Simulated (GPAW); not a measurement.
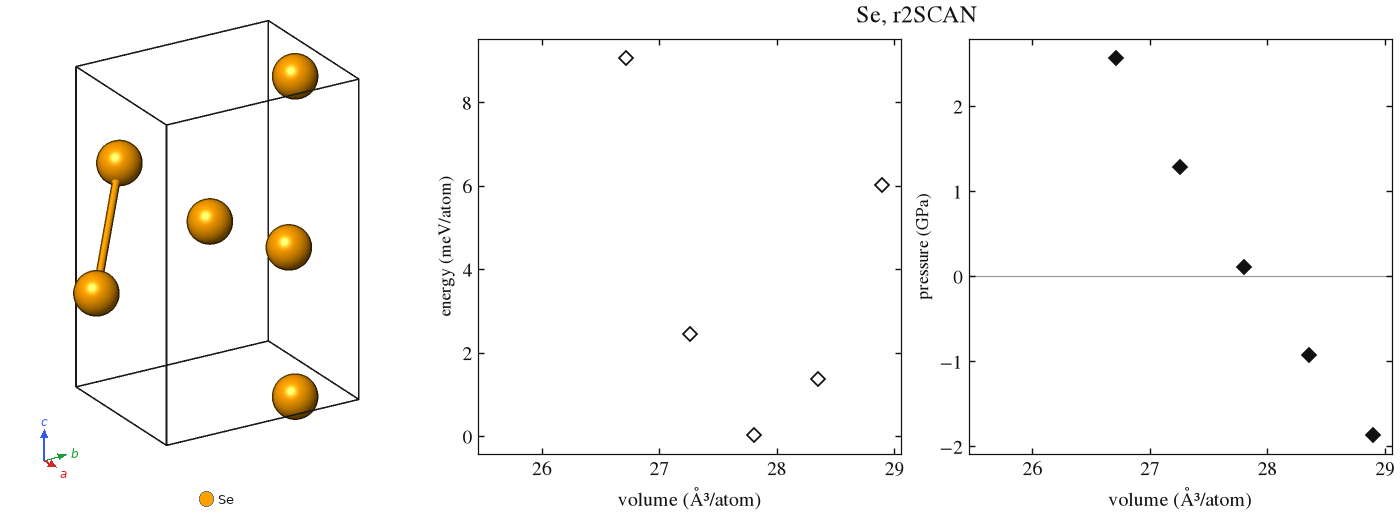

The plot gives the computed energy and pressure against volume for Se, space group P3_121 (No. 152). The conventional cell is drawn beside the plot.

The given structure:
```cif
data_structure
_symmetry_space_group_name_H-M 'P 1'
_symmetry_Int_Tables_number 1
_cell_length_a 4.3662
_cell_length_b 4.3662
_cell_length_c 4.9536
_cell_angle_alpha 90.000
_cell_angle_beta 90.000
_cell_angle_gamma 120.000
_cell_volume 81.78
loop_
_atom_site_label
_atom_site_type_symbol
_atom_site_fract_x
_atom_site_fract_y
_atom_site_fract_z
_atom_site_occupancy
Se1 Se 0.77460 0.77460 0.00000 1
Se2 Se 0.00000 0.22540 0.66667 1
Se3 Se 0.22540 0.00000 0.33333 1
```

How it was computed, with GPAW 26.7.0: PAW DFT in plane waves, on a grid or in atomic orbitals, no spin polarisation; energies at scaled volumes of the given cell, shape and fractions fixed, counted from the fit's minimum, third-order Birch-Murnaghan fit. Level: r2SCAN.

| setting | value |
| --- | --- |
| k mesh | 6×6×5 |
| occupations | Fermi–Dirac |
| smearing width | 0.05 eV |
| potentials | GPAW PAW data sets (gpaw data 1.2.1) |
| wave cutoff | 600 eV |
| program settings | basis pw |

The points at volume 25.63 Å³/atom and 26.17 Å³/atom are left out of the plot. What values does the calculation give there?

| volume (Å³/atom) | energy (meV/atom) | pressure (GPa) |
| --- | --- | --- |
| 25.63 | 36.74 | 5.62 |
| 26.17 | 20.32 | 4.01 |

Limits of the calculation: the fit and the printed pressures don't fully agree, or the minimum lies near the end of the range; shape and atomic fractions are frozen while scaling, which makes layered, chain and framework solids too stiff.

The r2SCAN equation of state behind this (3 atoms in its input) took 4.6 min of wall time on 4 MPI ranks of Arm Neoverse V2. The host was shared with other jobs, which can slow a run.
